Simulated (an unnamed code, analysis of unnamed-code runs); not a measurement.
# Where In_Mg puts its levels in the gap of MgO (Fm-3m)

Wanted: the transition levels of a substitutional impurity in MgO (Fm-3m), from a cell of 64 host atoms with 1 Mg taken out and 1 In put in.

Program: the unnamed code. Level of theory: place-levels on PBEsol runs: charge-transition levels and formation energies with image-charge correction and potential alignment at the atomic sites. Results are calculated unless marked as measured.

**What experiment says.**

“Electronic structure of alkaline earth and post-transition metal oxides” (2009, arxiv:0908.1581) quotes from earlier work for MgO, rocksalt (bulk crystal): band gap (literature experimental gap) 7.83 eV [Literature value based on experiment; other listed experimental values range from 7.7 to …].

This is a report of a sequence of runs, with most program output left out.

**1. The starting structure**

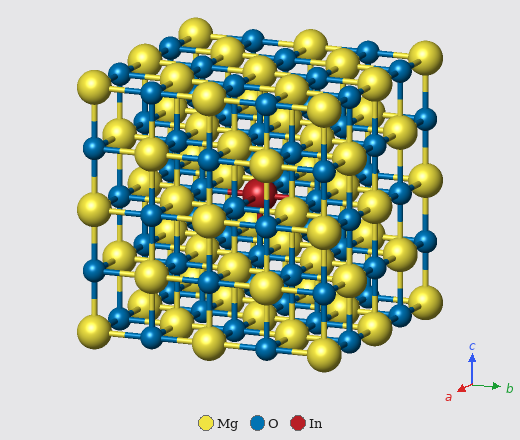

The starting structure, seen slightly off an axis (magnesium yellow, oxygen blue, indium red). Some periodic images of atoms are drawn too.

The cell holds 64 atoms: 31 Mg, 32 O and 1 In. Cell: a = 8.429 Å, b = 8.429 Å, c = 8.429 Å, α = 90.0°, β = 90.0°, γ = 90.0°. It derives from MgO (space group Fm-3m). Nearest the centre at fractional (0.500, 0.500, 0.500): In57 at 0.00 Å, O31 at 2.11 Å, O46 at 2.11 Å, O53 at 2.11 Å, O63 at 2.11 Å, O62 at 2.11 Å, O61 at 2.11 Å, Mg12 at 2.98 Å.

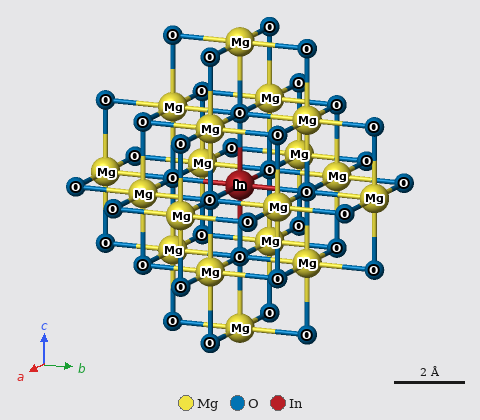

The atoms within 5 Å of the centre.

Screening for the image-charge correction: ε∞ = 3.25, ε0 = 10.37, from a response run on this crystal (DFPT, PBEsol) at that run's own cell.

The cell's shortest repeat is 8.4 Å.

**2. Charge states**

Levels follow from differences of total energies between charge states, each relaxed by itself.

Each atom starts 0.05 Å or so off its site in a random direction: a symmetric start keeps its symmetry, and would miss off-centre moves and Jahn–Teller distortions. Forces are taken at the zone centre alone. The cell holds 1 electron more than the neutral one, with a uniform background that keeps it neutral on the whole.

The sampling was tested on the host first: at the k-points planned (1x1x1 Gamma-centred) its energy lies 0.010 eV an atom from the dense-mesh value, under the bound of 0.02 eV set for this test; that bounds the host's error, not the defect's.

One of the inputs; charge, spin and start change from state to state.

Contents of qm1.relax_smeared/input.yaml:

```yaml
crystal:
  lattice:
    - [8.4288076, 0.0, 0.0]
    - [0.0, 8.4288076, 0.0]
    - [0.0, 0.0, 8.4288076]
  atoms:
    - { symbol: Mg, position: [0.0, 0.0, 0.0] }
    - { symbol: Mg, position: [0.0, 0.25, 0.25] }
[... 5 atom lines left out ...]
    - { symbol: O, position: [0.25, 0.25, 0.25] }
[... 3 atom lines left out ...]
    - { symbol: Mg, position: [0.25, 0.25, 0.5] }
[... 6 atom lines left out ...]
    - { symbol: Mg, position: [0.25, 0.5, 0.25] }
[... 7 atom lines left out ...]
    - { symbol: Mg, position: [0.25, 0.5, 0.75] }
    - { symbol: Mg, position: [0.25, 0.75, 0.5] }
[... 2 atom lines left out ...]
    - { symbol: O, position: [0.25, 0.5, 0.5] }
[... 2 atom lines left out ...]
    - { symbol: Mg, position: [0.5, 0.25, 0.25] }
[... 7 atom lines left out ...]
    - { symbol: Mg, position: [0.5, 0.25, 0.75] }
[... 1 atom line left out ...]
    - { symbol: Mg, position: [0.75, 0.25, 0.5] }
[... 1 atom line left out ...]
    - { symbol: O, position: [0.5, 0.25, 0.5] }
[... 3 atom lines left out ...]
    - { symbol: Mg, position: [0.5, 0.75, 0.25] }
    - { symbol: Mg, position: [0.75, 0.5, 0.25] }
[... 1 atom line left out ...]
    - { symbol: O, position: [0.5, 0.5, 0.25] }
[... 3 atom lines left out ...]
    - { symbol: In, position: [0.5, 0.5, 0.5] }
    - { symbol: Mg, position: [0.5, 0.75, 0.75] }
    - { symbol: Mg, position: [0.75, 0.5, 0.75] }
    - { symbol: Mg, position: [0.75, 0.75, 0.5] }
    - { symbol: O, position: [0.5, 0.5, 0.75] }
    - { symbol: O, position: [0.5, 0.75, 0.5] }
    - { symbol: O, position: [0.75, 0.5, 0.5] }
    - { symbol: O, position: [0.75, 0.75, 0.75] }
  host:
    repeats: [2, 2, 2]
    atoms:
      - { symbol: Mg, position: [0.0, 0.0, 0.0] }
      - { symbol: Mg, position: [0.0, 0.5, 0.5] }
      # ... 6 more atoms of the perfect host
total_charge: -1
basis:
  ecutwfc: 420
  xc_grid: 2
hamiltonian:
  xc: pbesol
kpoints:
  mp_grid: { grid: [1, 1, 1] }
scf:
  occupations: { method: fermi_dirac, width: 0.01 }
  max_iter: 100
output:
  forces: true
  charged_corrections:
    epsilon: 3.25
    static_epsilon: 10.37
    defect_position: [0.5, 0.5, 0.5]
relax:
  f_tol: 0.01
  max_steps: 80
  random_displacement: { amplitude: 0.05, seed: 1089 }
checkpoint:
  write: "../qm1.relax_smeared.run"
  compress: false
  write_wavefunctions: true
  write_every: 100000
```

On the command line:

```
> dft run input.yaml --threads 4 --pin off --max-ram 14131MiB --backend cpu --events-out ev --progress --plain --runs-dir out
```

The run of this state that the levels use, under PBEsol:

Contents of qm1.point/input.yaml:

```yaml
crystal:
  checkpoint: "../qm1.relax_smeared.run"
  host: checkpoint
total_charge: -1
basis:
  ecutwfc: 420
  xc_grid: 2
hamiltonian:
  xc: pbesol
kpoints:
  mp_grid: { grid: [1, 1, 1] }
scf:
  occupations: { method: fermi_dirac, width: 0.01 }
  max_iter: 100
output:
  forces: true
  eigenvalues: true
  charged_corrections:
    epsilon: 3.25
    static_epsilon: 10.37
    defect_position: [0.5, 0.5, 0.5]
  eigenstates: { localisation: true }
  populations: true
  band_densities: [{ bands: [v1, v1] }, { bands: [c1, c1] }]
  write_density: true
  write_potential: true
  volumetric_format: npy
  elf: true
checkpoint:
  read: "../qm1.relax_smeared.run"
  write: "../qm1.point.run"
  compress: false
  write_wavefunctions: false
  write_every: 100000
```

Relaxations under PBEsol at the zone centre alone; times on 4 threads of Arm Neoverse V1, shared host:

```
charge  moment (μB)  occupations    outcome  steps  largest displacement against the far atoms (Å)  time
    −1            0  fermi-dirac  converged      6                                            0.15  26 s
     0            1  fermi-dirac  converged      5                                            0.08  40 s
```

Single points under PBEsol at the zone centre alone; times on 4 threads of Arm Neoverse V1, shared host:

```
charge  moment (μB)  occupations    outcome   time
    −1            0  fermi-dirac  converged  7.5 s
     0            1  fermi-dirac  converged   15 s
```

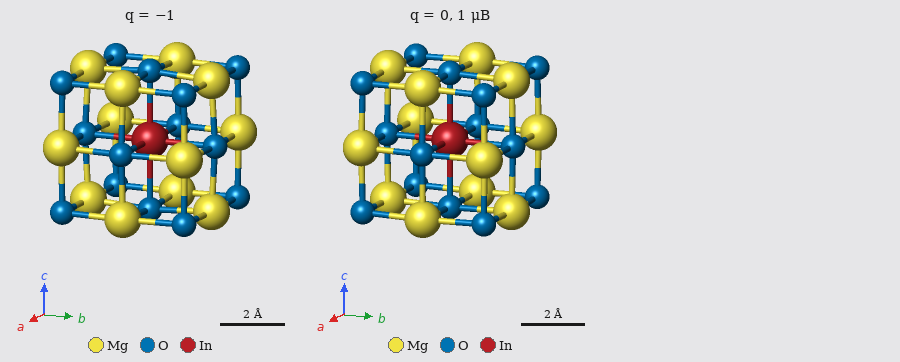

The structures near the centre after relaxation with PBEsol, by charge.

Distances (Å) from In57 to the nearest atoms after relaxation with PBEsol:

```
charge  moment (μB)      1.      2.      3.      4.      5.      6.
    −1            0  O 2.25  O 2.25  O 2.25  O 2.25  O 2.25  O 2.25
     0            1  O 2.19  O 2.19  O 2.19  O 2.19  O 2.19  O 2.19
```

**3. Levels against the band edges, PBEsol**

A charged cell interacts with its images and the background, and its potential has another zero than the host's. place-levels removes the first by a point-charge model, screened by the static dielectric constant since the ions have relaxed around the charge, and the second by comparing potentials at atoms far from the defect.

The host is a run of the defect-free crystal in the same cutoffs, grids and k-points, so that basis and sampling errors cancel in part in the differences. The host is run in a cell of 8 atoms on a matching mesh. Its band edges are searched through the zone by a band path, so the gap is smaller than, or equal to, that on the mesh. Chemical potentials are energies per atom of Mg (hcp) and In (body-centred tetragonal), run with the same functional and cutoff.

Contents of levels.point.yaml:

```yaml
host:
  run: host.point.run
states: [qm1.point.run, q0_M1.point.run]
geometry_from:
  qm1.point.run: qm1.relax_smeared.run
  q0_M1.point.run: q0_M1.relax_smeared.run
chemical_potentials:
  Mg:
    energy: -1912.053531
    dataset: "<sha256 of the dataset>"
  In:
    energy: -5525.408991
    dataset: "<sha256 of the dataset>"
epsilon: 3.25
static_epsilon: 10.37
vertical:
  - { from: qm1.point.run, to: qm1.point_neutral.run }
```

On the command line:

```
> dft place-levels levels.point.yaml -- --threads 4 --pin off --max-ram 14131MiB
```

The job ended after 0.26 s (4 threads of Arm Neoverse V1, shared host).

Levels between the charges placed, in eV above the valence top:

```
        gap (eV)  (0/−1)
PBEsol      4.61    4.12
```

Corrections by state:

```
charge  moment (μB)  image terms and alignment (eV)  band filling (eV)  ε used  over the lowest of its charge, as the program ranks them, band filling apart (eV)
     0          1.0                           0.000                  -       -                                                                              0.000
    −1          0.0                          -0.169                  -   10.37                                                                              0.000
```

The charged structures listed were also run neutral, and place-levels reads from each pair, by the potential or the spins, how wide the charge is by which they differ; that can be the carrier of either run.

```
charge  rms radius (Å)  spread where it is widest against the cell (Å)  wide from (Å)  reading
    −1             3.1                                            1.79           1.46     wide
```

The neutral runs of these pairs need not share the spin of the lowest neutral state, and very wide values only mean spread over the cell.

From the program's caveats on the states, each cut to its opening words:

- charge 0 (1 μB), −1: its only k-point is the zone centre, where a defect's energies can be off by tenths of an eV or more
- charge 0 (1 μB): flagged: stability check not made
- charge −1: it parts from the run at its places by a charge that spreads by about 1.8 Å along one vector (1.5 Å or more is wide), by the spins about the atoms, where the [...]
- charge −1: its alignment with the host at atomic sites is doubtful: the mean over the far sites moves by -0.0677 eV from their farther parts to their nearer, more than [...]

The host's formation energy from the elements is -2.768 eV per atom; it sets how far the chemical potentials can move.

Limit set by the element alone; other compounds of these elements are not counted. Chemical potentials from the elements' reference states: Mg 0.00 eV, O -5.54 eV, In 0.00 eV. Formation energies (Mg-rich), with the Fermi level at the valence top and at the conduction bottom (gap 4.61 eV):

```
charge  at valence top (eV)  at conduction bottom (eV)  correction included (eV)
     0                 5.26                       5.26                      0.00
    −1                 9.38                       4.77                     -0.17
```

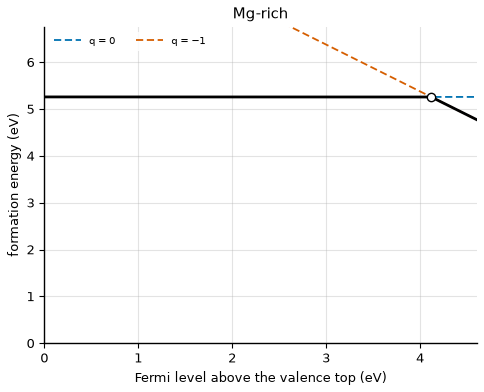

Formation energy against Fermi level; the thick line follows the lowest charge state and circles mark the transition levels.

Limit set by the element alone; other compounds of these elements are not counted. Chemical potentials from the elements' reference states: O 0.00 eV, Mg -5.54 eV, In 0.00 eV. Formation energy by charge state (O-rich; gap 4.61 eV):

```
charge  at valence top (eV)  at conduction bottom (eV)  correction included (eV)
     0                -0.28                      -0.28                      0.00
    −1                 3.84                      -0.77                     -0.17
```

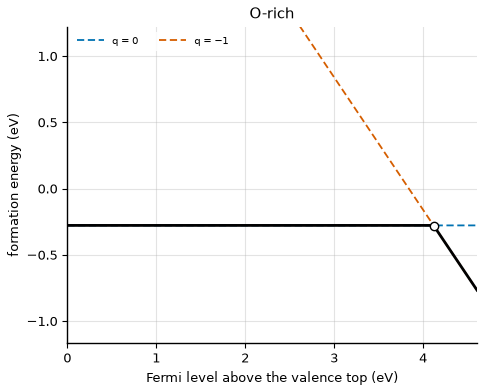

Formation energy against Fermi level; the thick line follows the lowest charge state and circles mark the transition levels.

**4. A changed set-up**

In this try the input is made faulty on purpose, to show what that does.

A choice is tested by changing it alone.

levels.try0.yaml is levels.point.yaml with these lines changed:

```diff
+defect_position:
+  qm1.point.run: [0.62, 0.62, 0.62]
```

On the command line:

```
> dft place-levels levels.try0.yaml -- --threads 4 --pin off --max-ram 14131MiB
```

The job ended after 0.24 s (4 threads of Arm Neoverse V1, shared host).

The change: the charge placed away from the defect.

Levels in eV above the valence top; the changed ones are not the defect's:

```
           gap (eV)  (0/−1)
  changed      4.61    4.15
as set up      4.61    4.12
```

The largest shift is 0.03 eV.

**5. What came out**

```yaml
gap_of_the_host: 4.61 eV (PBEsol)
level_0_minus_1: 4.12 eV above the valence top
lowest_of_the_charges_placed_just_above_the_valence_top_0p02_ev: 0
lowest_of_the_charges_placed_just_below_the_conduction_bottom_0p02_ev: −1
lowest_formation_energy_at_mid_gap_of_the_charges_run_mg_rich: 5.26 eV
lowest_formation_energy_at_mid_gap_of_the_charges_run_o_rich: -0.28 eV
```

What this shows: Of the charges placed (−1 and 0), the lowest changes at 4.12 eV (0/−1) above the valence top, in a gap of 4.61 eV. Charges above 0 and below −1 were not placed, so these runs say nothing of levels that involve them. States placed: 0 at 1 μB; −1 at 0 μB. Other spin states or structures, where not listed, weren't placed. In is taken at its element; compounds, which aren't counted here, bound the chemical potentials and would shift these formation energies. The lowest formation energy (O-rich) is negative across the gap, so the defect would form by itself: these chemical potentials lie beyond what competing compounds allow, or the host is unstable against it. The program doubts the alignment of potentials for at least one state, a sign that the cell is small. What this leaves open: sampling at the zone centre alone can move energies of charged and open-shell states by tenths of an eV or more in cells of this size; the images are only 8.4 Å apart; PBEsol makes the gap too small and tends to spread out bound carriers; where a gas molecule sets a chemical potential or the host's formation energy, its binding is uncorrected; spin–orbit coupling, which can matter with heavy atoms, is left out.

Computed beside measured:

```
                             quantity  measured           PBEsol
band gap (least gap of the host) (eV)      7.83  4.61 (-3.22 eV)
```

Measured values from arxiv:0908.1581 (2009).

Verdict: The band gap is off by -3.22 eV: a clear miss. Local and semilocal functionals usually give gaps below the measured ones. Zero-point and thermal motion shift the measured gap.

[Logs are printed without paths, hosts, clocks, repeated set-up lines and the standing remarks that a program may print on its own settings, such as how far it seeks lower states.]

[Hosts, paths, dates, database ids (printed as entryN), source tags and the programs' standing remarks are cut or masked in the printed files.]

[Where a table of states has a column of steps, it counts the stored structures, which are thinned; the runs took as many ionic steps or more.]

[A defect's name tells the site on which it was built; relaxed atoms can leave that site.]

[For some hosts the program warned that the k-mesh of the response run may be too coarse for force constants and the static dielectric constant; such warnings are not shown here.]
